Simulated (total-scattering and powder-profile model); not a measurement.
# Reading crystallite size from peak widths: CH₂ClF

CH₂ClF (space group P2₁, No. 4), a = 5.021 Å, b = 4.148 Å, c = 6.768 Å and β = 108.2°. The lines were simulated for X-rays of 0.6887 Å with everything equal but the crystallites: large ones, ones of 30 nm and 12 nm, and ones with a microstrain of 0.4 %. The left panel shows the shape that the simulation gives one line, without its neighbours; the right one shows the widths of all lines.

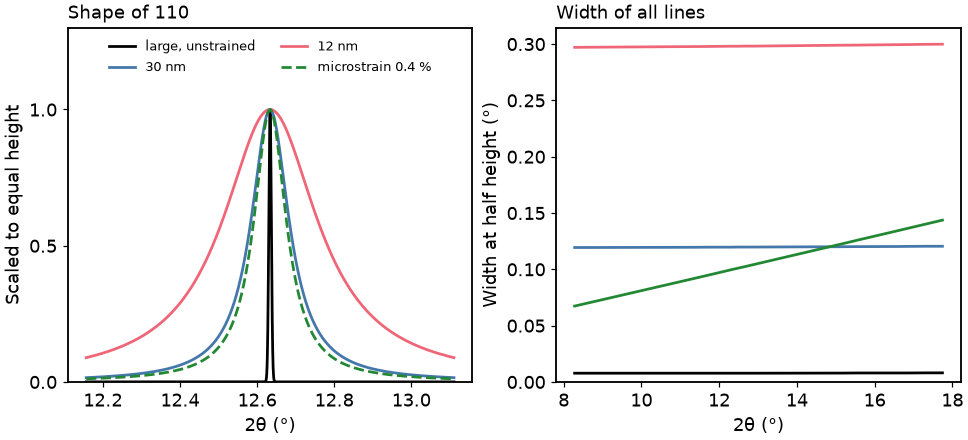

(110) at 12.6° is 0.008° wide for large, unstrained crystallites, which is the instrument's share, and 0.298° for crystallites of 12 nm. Scherrer's formula D = 0.9λ/(β cos θ), with the difference of 0.290° as β, gives 12.3 nm, close to the 12 nm put in. Microstrain, a spread of the lattice constants, broadens lines by 4ε tan θ and so acts most at high angles (0.067° to 0.144° wide over this range at 0.4 %), while the size broadens them by 1/cos θ, nearly evenly at low angles. That difference tells the two apart.
